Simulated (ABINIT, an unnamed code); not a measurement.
# Converging GW for SrTiO3 (Tausonite) in ABINIT

What does each rung of G0W0 on SrTiO3 (Tausonite) cost, and what does it buy?

Calculated with ABINIT 10.8.3; PBE and many-body steps on it, plane waves.

## Step 1: Set-up

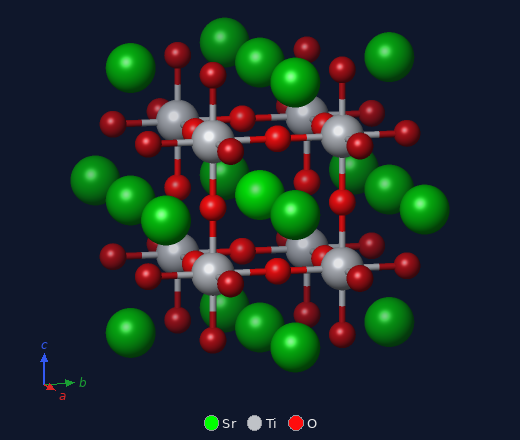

Start, viewed slightly off an axis; strontium green, titanium light grey, oxygen red. Some periodic images of atoms are drawn too.

Coordinates:

```cif
data_structure
_symmetry_space_group_name_H-M 'P 1'
_symmetry_Int_Tables_number 1
_cell_length_a 3.9053
_cell_length_b 3.9053
_cell_length_c 3.9053
_cell_angle_alpha 90.000
_cell_angle_beta 90.000
_cell_angle_gamma 90.000
_cell_volume 59.56
loop_
_atom_site_label
_atom_site_type_symbol
_atom_site_fract_x
_atom_site_fract_y
_atom_site_fract_z
_atom_site_occupancy
Sr1 Sr 0.50000 0.50000 0.50000 1
Ti2 Ti 0.00000 0.00000 0.00000 1
O3 O 0.50000 0.00000 0.00000 1
O4 O 0.00000 0.50000 0.00000 1
O5 O 0.00000 0.00000 0.50000 1
```

The cell and positions come from the Crystallography Open Database and are kept as given unless a step says otherwise.

## Step 2: Empty states on the mesh, 4×4×4 mesh, 562 bands

This step: ABINIT 10.8.3; DFT, PBE, plane waves, norm-conserving pseudopotentials.

The sums over transitions need many empty states on a uniform mesh; this step solves for them.

Input file run.abi:

```
acell 3*1.0 Angstrom
rprim 
  3.905280000000 0.000000000000 0.000000000000
  0.000000000000 3.905280000000 0.000000000000
  0.000000000000 0.000000000000 3.905280000000
ntypat 3
znucl 38 22 8
natom 5
typat 1 2 3 3 3
xred 
  0.500000000000 0.500000000000 0.500000000000
  0.000000000000 0.000000000000 0.000000000000
  0.500000000000 0.000000000000 0.000000000000
  0.000000000000 0.500000000000 0.000000000000
  0.000000000000 0.000000000000 0.500000000000
pp_dirpath "pseudos"
pseudos "Sr.upf, Ti.upf, O.upf"
ecut 38
ngkpt 4 4 4
nshiftk 1
shiftk 0 0 0
kptopt 1
chksymbreak 0
irdden 1
istwfk *1
nband 562
prtvol 0
optdriver 6
gwr_task "HDIAGO"
paral_kgb 0
occopt 1
indata_prefix "in"
outdata_prefix "out"
tmpdata_prefix "tmp"
```

Started as:

```console
OMP_NUM_THREADS=1 mpirun -n 4 abinit run.abi > log
```

Output:

```text
.Version 10.8.3 of ABINIT. v10.8.2 released Aug 2026.

 Symmetries : space group Pm -3 m (#221); Bravais cP (primitive cubic)
[... echo of the input left out ...]
== DATASET  1 ==================================================================
-   mpi_nproc: 4, omp_nthreads: 1 (-1 if OMP is not activated)

--- !DatasetInfo
iteration_state: {dtset: 1, }
dimensions: {natom: 5, nkpt: 10, mband: 562, nsppol: 1, nspinor: 1, nspden: 1, mpw: 4632, }
cutoff_energies: {ecut:  38.0, pawecutdg:  -1.0, }
[...]
Indirect band gap semiconductor
 Fundamental gap:     1.908 (eV)
   VBM:     6.925 (eV) at k: [ 5.0000E-01,  5.0000E-01,  5.0000E-01]
   CBM:     8.833 (eV) at k: [ 0.0000E+00,  0.0000E+00,  0.0000E+00]
 Direct gap:         2.263 (eV) at k: [ 0.0000E+00,  0.0000E+00,  0.0000E+00]

== END DATASET(S) ==============================================================
================================================================================

 -outvars: echo values of variables after computation  --------
           etotal      0.0000000000E+00
            nband         562
             nkpt          10
          spgroup         221
 [... the other variables as echoed above ...]

 Calculation completed.
```

It took 3.6 min on 4 MPI ranks of Arm Neoverse V2, shared host; peak memory 4.7 GiB; 14 min of CPU time.

This step gave:

```yaml
gap: 1.908 eV
k_of_the_valence_top: 0.5, 0.5, 0.5
k_of_the_conduction_bottom: 0, 0, 0
least_direct_gap: 2.263 eV
k_points_computed: 10
lowest_point_of_the_top_converged_band_above_the_valence_top: 233.8938 eV
```

On this mesh the gap is 1.908 eV.

The density comes from a self-consistent run that is not shown.

## Step 3: Screening, 4×4×4 mesh, 86 bands, screening to 114.3 eV

The RPA dielectric matrix is built and inverted for each q.

This step: RPA screening on PBE, plane waves, norm-conserving pseudopotentials.

run.abi: that of step 2 with these lines changed.

```diff
@@ -23,10 +23,11 @@
 chksymbreak 0
-irdden 1
 istwfk *1
-nband 562
-prtvol 0
-optdriver 6
-gwr_task "HDIAGO"
-paral_kgb 0
 occopt 1
+irdwfk 1
+optdriver 3
+nband 86
+ecuteps 4.2
+inclvkb 2
+awtr 1
+symchi 1
 indata_prefix "in"
```

Output:

```text
.Version 10.8.3 of ABINIT. v10.8.2 released Aug 2026.

 Symmetries : space group Pm -3 m (#221); Bravais cP (primitive cubic)
[... echo of the input left out ...]
== DATASET  1 ==================================================================
-   mpi_nproc: 4, omp_nthreads: 1 (-1 if OMP is not activated)

--- !DatasetInfo
iteration_state: {dtset: 1, }
dimensions: {natom: 5, nkpt: 10, mband: 86, nsppol: 1, nspinor: 1, nspden: 1, mpw: 4632, }
cutoff_energies: {ecut:  38.0, pawecutdg:  -1.0, }
electrons: {nelect:   4.00000000E+01, charge:   0.00000000E+00, occopt:   1.00000000E+00, tsmear:   1.00000000E-02, }

 SCREENING: Calculation of the susceptibility and dielectric matrices

 Based on a program developped by R.W. Godby, V. Olevano, G. Onida, and L. Reining.
 Incorporated in ABINIT by V. Olevano, G.-M. Rignanese, and M. Torrent.
.Using double precision arithmetic ; gwpc =  8

[... cell and pseudopotentials left out ...]
--------------------------------------------------------------------------------

 ==== K-mesh for the wavefunctions ====
 Number of points in the irreducible wedge :    10
[... list of points left out ...]
 Together with 48 symmetry operations and time-reversal symmetry
 yields    64 points in the full Brillouin Zone.

 ==== Q-mesh for the screening function ====
 Number of points in the irreducible wedge :    10
[... list of points left out ...]
 Together with 48 symmetry operations and time-reversal symmetry
 yields    64 points in the full Brillouin Zone.

 setmesh: FFT mesh size selected  =    27x   27x   27
          total number of points  =        19683

 vcoul_init : cutoff-mode = AUXILIARY_FUNCTION
 q-points for optical limit:   1
     1)      0.000010    0.000020    0.000030

- screening: taking advantage of time-reversal symmetry
- Maximum band index for partially occupied states nbvw = 20
- Remaining bands to be divided among processors   nbcw = 66
- Number of bands treated by each node ~16

 Number of electrons calculated from density =   40.0000; Expected =   40.0000
 average of density, n =  0.099519
 r_s =    1.3387
 omega_plasma =   30.4305 [eV]

 calculating chi0 at frequencies [eV] :
  1    0.000000E+00    0.000000E+00
  2    0.000000E+00    3.043050E+01

--------------------------------------------------------------------------------
  q-point number  1        q = ( 0.000000, 0.000000, 0.000000) [r.l.u.]
--------------------------------------------------------------------------------
[... chi0 elements left out ...]
 For q-point:  0.000010 0.000020 0.000030
  dielectric constant =   6.4068
  dielectric constant without local fields =   6.7585

  Average fulfillment of the sum rule on Im[epsilon] for q-point    1 :     53.79  [%]
[... wings left out ...]
  q-point number  2        q = ( 0.250000, 0.000000, 0.000000) [r.l.u.]
--------------------------------------------------------------------------------
[... chi0 elements left out ...]
  Average fulfillment of the sum rule on Im[epsilon] for q-point    2 :     68.37  [%]

 [... 8 further q-points ...]
```

Run time: 40 s. Hardware: 4 MPI ranks; peak memory 0.96 GiB; 2.6 min of CPU time.

Numbers from this step:

| Property | Result |
| --- | --- |
| ε∞ with local fields, on this mesh, along the program's q direction | 6.407 |
| the same without local fields | 6.758 |
| plasma frequency | 30.43 eV |
| plane waves in the screening matrix | 171 |

Local fields lower ε∞ by 5 %. On a Γ-centred mesh this coarse the value itself is usually too large, while a short band sum pulls it down.

## Step 4: 86 bands, 114.3 eV

The self-energy is evaluated for the states that the input lists, and the levels follow from it, in one-shot runs by the linearised quasiparticle equation.

This step: G0W0 on PBE, plane waves, norm-conserving pseudopotentials.

run.abi: that of step 3 with these lines changed.

```diff
@@ -26,8 +26,17 @@
 irdwfk 1
-optdriver 3
+optdriver 4
 nband 86
+gwcalctyp 0
+ecutsigx 38
+symsigma 1
+nkptgw 2
+kptgw 
+  0.5000000000 0.5000000000 0.5000000000
+  0.0000000000 0.0000000000 0.0000000000
+bdgw 
+  18 23
+  18 23
 ecuteps 4.2
-inclvkb 2
-awtr 1
-symchi 1
+irdscr 1
+ppmodel 1
 indata_prefix "in"
```

Output:

```text
.Version 10.8.3 of ABINIT. v10.8.2 released Aug 2026.

 Symmetries : space group Pm -3 m (#221); Bravais cP (primitive cubic)
[... echo of the input left out ...]
== DATASET  1 ==================================================================
-   mpi_nproc: 4, omp_nthreads: 1 (-1 if OMP is not activated)

--- !DatasetInfo
iteration_state: {dtset: 1, }
dimensions: {natom: 5, nkpt: 10, mband: 86, nsppol: 1, nspinor: 1, nspden: 1, mpw: 4632, }
cutoff_energies: {ecut:  38.0, pawecutdg:  -1.0, }
electrons: {nelect:   4.00000000E+01, charge:   0.00000000E+00, occopt:   1.00000000E+00, tsmear:   1.00000000E-02, }

 SIGMA: Calculation of the GW corrections

 Based on a program developped by R.W. Godby, V. Olevano, G. Onida, and L. Reining.
 Incorporated in ABINIT by V. Olevano, G.-M. Rignanese, and M. Torrent.
.Using double precision arithmetic ; gwpc =  8

[... cell and pseudopotentials left out ...]
--------------------------------------------------------------------------------

 ==== K-mesh for the wavefunctions ====
 Number of points in the irreducible wedge :    10
[... list of points left out ...]
 Together with 48 symmetry operations and time-reversal symmetry
 yields    64 points in the full Brillouin Zone.

 ==== Q-mesh for screening function ====
 Number of points in the irreducible wedge :    10
[... list of points left out ...]
 Together with 48 symmetry operations and time-reversal symmetry
 yields    64 points in the full Brillouin Zone.

 vcoul_init : cutoff-mode = AUXILIARY_FUNCTION
 q-points for optical limit:   1
     1)      0.000010    0.000020    0.000030
 setmesh: FFT mesh size selected  =    45x   45x   45
          total number of points  =        91125

 Number of electrons calculated from density =   40.0000; Expected =   40.0000
 average of density, n =  0.099519
 r_s =    1.3387
 omega_plasma =   30.4305 [eV]

 === KS Band Gaps ===
  >>>> For spin  1
   Minimum direct gap =   2.2628 [eV], located at k-point      :   0.0000  0.0000  0.0000
   Fundamental gap    =   1.9077 [eV], Top of valence bands at :   0.5000  0.5000  0.5000
                                       Bottom of conduction at :   0.0000  0.0000  0.0000
 SIGMA fundamental parameters:
 PLASMON POLE MODEL  1
 number of plane-waves for SigmaX                 4457
 number of plane-waves for SigmaC and W            171
 number of plane-waves for wavefunctions          4457
 number of bands                                    86
 number of independent spin polarizations            1
 number of spinorial components                      1
 number of k-points in IBZ                          10
 number of q-points in IBZ                          10
 number of symmetry operations                      48
 number of k-points in BZ                           64
 number of q-points in BZ                           64
 number of frequencies for dSigma/dE                 9
 frequency step for dSigma/dE [eV]                0.25
 number of omega for Sigma on real axis              0
 max omega for Sigma on real axis  [eV]           0.00
 zcut for avoiding poles [eV]                     0.10

 EPSILON^-1 parameters (SCR file):
 dimension of the eps^-1 matrix on file            171
 dimension of the eps^-1 matrix used               171
 number of plane-waves for wavefunctions          4457
 number of bands                                    86
 number of q-points in IBZ                          10
 number of frequencies                               2
 number of real frequencies                          1
 number of imag frequencies                          1

 matrix elements of self-energy operator (all in [eV])

 Perturbative Calculation

--- !SelfEnergy_ee
iteration_state: {dtset: 1, }
kpoint     : [   0.500,    0.500,    0.500, ]
spin       : 1
KS_gap     :    4.517
QP_gap     :    6.505
Delta_QP_KS:    1.988
data: !SigmaeeData |
     Band     E0 <VxcDFT>   SigX SigC(E0)      Z dSigC/dE  Sig(E)    E-E0       E
       18   6.925 -20.195 -25.189   5.142   0.771  -0.298 -20.080   0.115   7.040
       19   6.925 -20.195 -25.189   5.142   0.771  -0.298 -20.080   0.115   7.040
       20   6.925 -20.195 -25.189   5.142   0.771  -0.298 -20.080   0.115   7.040
       21  11.442 -21.983 -12.959  -6.198   0.744  -0.344 -19.880   2.103  13.545
       22  11.442 -21.983 -12.959  -6.198   0.744  -0.344 -19.880   2.103  13.545
       23  11.442 -21.983 -12.959  -6.198   0.744  -0.344 -19.880   2.103  13.545

--- !SelfEnergy_ee
iteration_state: {dtset: 1, }
kpoint     : [   0.000,    0.000,    0.000, ]
spin       : 1
KS_gap     :    2.263
QP_gap     :    3.910
Delta_QP_KS:    1.648
data: !SigmaeeData |
     Band     E0 <VxcDFT>   SigX SigC(E0)      Z dSigC/dE  Sig(E)    E-E0       E
[...]
21   8.833 -18.883 -11.450  -5.207   0.784  -0.276 -17.138   1.745  10.578
       22   8.833 -18.883 -11.450  -5.207   0.784  -0.276 -17.138   1.745  10.578
       23   8.833 -18.883 -11.450  -5.207   0.784  -0.276 -17.138   1.745  10.578

== END DATASET(S) ==============================================================
================================================================================

 -outvars: echo values of variables after computation  --------
           etotal      0.0000000000E+00
            nband          86
             nkpt          10
          spgroup         221
 [... the other variables as echoed above ...]

 Calculation completed.
```

It took 7.1 s on 4 MPI ranks; peak memory 0.97 GiB; 28 s of CPU time.

This step gave:

| Quantity | Value |
| --- | --- |
| G0W0 gap on the points computed | 3.538 eV |
| starting gap on the mesh | 1.908 eV |
| k of the valence top | 0.5, 0.5, 0.5 |
| k of the conduction bottom | 0, 0, 0 |
| Z at the valence top | 0.771 |
| Z at the conduction bottom | 0.784 |
| least direct G0W0 gap on the computed points | 3.910 eV |

The gap on the mesh goes from 1.91 eV to 3.54 eV, a correction of +1.63 eV.

## Step 5: Screening, 4×4×4 mesh, 238 bands, screening to 212.2 eV

This step: RPA screening on PBE, plane waves, norm-conserving pseudopotentials.

run.abi: that of step 4 with these lines changed.

```diff
@@ -26,17 +26,8 @@
 irdwfk 1
-optdriver 4
-nband 86
-gwcalctyp 0
-ecutsigx 38
-symsigma 1
-nkptgw 2
-kptgw 
-  0.5000000000 0.5000000000 0.5000000000
-  0.0000000000 0.0000000000 0.0000000000
-bdgw 
-  18 23
-  18 23
-ecuteps 4.2
-irdscr 1
-ppmodel 1
+optdriver 3
+nband 238
+ecuteps 7.8
+inclvkb 2
+awtr 1
+symchi 1
 indata_prefix "in"
```

Output:

```text
.Version 10.8.3 of ABINIT. v10.8.2 released Aug 2026.

 Symmetries : space group Pm -3 m (#221); Bravais cP (primitive cubic)
[... echo of the input left out ...]
== DATASET  1 ==================================================================
-   mpi_nproc: 4, omp_nthreads: 1 (-1 if OMP is not activated)

--- !DatasetInfo
iteration_state: {dtset: 1, }
dimensions: {natom: 5, nkpt: 10, mband: 238, nsppol: 1, nspinor: 1, nspden: 1, mpw: 4632, }
cutoff_energies: {ecut:  38.0, pawecutdg:  -1.0, }
electrons: {nelect:   4.00000000E+01, charge:   0.00000000E+00, occopt:   1.00000000E+00, tsmear:   1.00000000E-02, }

 SCREENING: Calculation of the susceptibility and dielectric matrices

 Based on a program developped by R.W. Godby, V. Olevano, G. Onida, and L. Reining.
 Incorporated in ABINIT by V. Olevano, G.-M. Rignanese, and M. Torrent.
.Using double precision arithmetic ; gwpc =  8

[... cell and pseudopotentials left out ...]
--------------------------------------------------------------------------------

 ==== K-mesh for the wavefunctions ====
 Number of points in the irreducible wedge :    10
[... list of points left out ...]
 Together with 48 symmetry operations and time-reversal symmetry
 yields    64 points in the full Brillouin Zone.

 ==== Q-mesh for the screening function ====
 Number of points in the irreducible wedge :    10
[... list of points left out ...]
 Together with 48 symmetry operations and time-reversal symmetry
 yields    64 points in the full Brillouin Zone.

 setmesh: FFT mesh size selected  =    30x   30x   30
          total number of points  =        27000

 vcoul_init : cutoff-mode = AUXILIARY_FUNCTION
 q-points for optical limit:   1
     1)      0.000010    0.000020    0.000030

- screening: taking advantage of time-reversal symmetry
- Maximum band index for partially occupied states nbvw = 20
- Remaining bands to be divided among processors   nbcw = 218
- Number of bands treated by each node ~54

 Number of electrons calculated from density =   40.0000; Expected =   40.0000
 average of density, n =  0.099519
 r_s =    1.3387
 omega_plasma =   30.4305 [eV]

 calculating chi0 at frequencies [eV] :
  1    0.000000E+00    0.000000E+00
  2    0.000000E+00    3.043050E+01

--------------------------------------------------------------------------------
  q-point number  1        q = ( 0.000000, 0.000000, 0.000000) [r.l.u.]
--------------------------------------------------------------------------------
[... chi0 elements left out ...]
 For q-point:  0.000010 0.000020 0.000030
  dielectric constant =   6.3893
  dielectric constant without local fields =   6.7766

  Average fulfillment of the sum rule on Im[epsilon] for q-point    1 :     78.78  [%]
[... wings left out ...]
  q-point number  2        q = ( 0.250000, 0.000000, 0.000000) [r.l.u.]
--------------------------------------------------------------------------------
[... chi0 elements left out ...]
  Average fulfillment of the sum rule on Im[epsilon] for q-point    2 :     85.50  [%]

 [... 8 further q-points ...]
```

The job ended after 4.2 min (4 MPI ranks; peak memory 1.9 GiB; 17 min of CPU time).

This step gave:

| Item | Value |
| --- | --- |
| ε∞ with local fields, on this mesh, along the program's q direction | 6.389 |
| the same without local fields | 6.777 |
| plasma frequency | 30.43 eV |
| plane waves in the screening matrix | 437 |

(Continued in part 2 of 2.)

[Paths, hosts, dates, memory and timing lines, banners, echoed tables and standing remarks are left out of the program output.]

[Logs are printed without paths, hosts, clocks, repeated set-up lines and the standing remarks that a program may print on its own settings, such as how far it seeks lower states.]

[Runs of the session that timed out or met a known fault of the program may be left out.]

[Hosts, paths, dates, database ids (printed as entryN), source tags and the programs' standing remarks are cut or masked in the printed files.]

[G0W0 gaps are taken among the corrected bands and points alone; a level outside them can change the order at an edge.]

[Where the unnamed code stands beside ABINIT at settings called matched, ABINIT's density can come from a denser mesh and the files from another edition; pairs whose starting gaps differed by over 0.03 eV were left out, so agreement reads better than it is.]
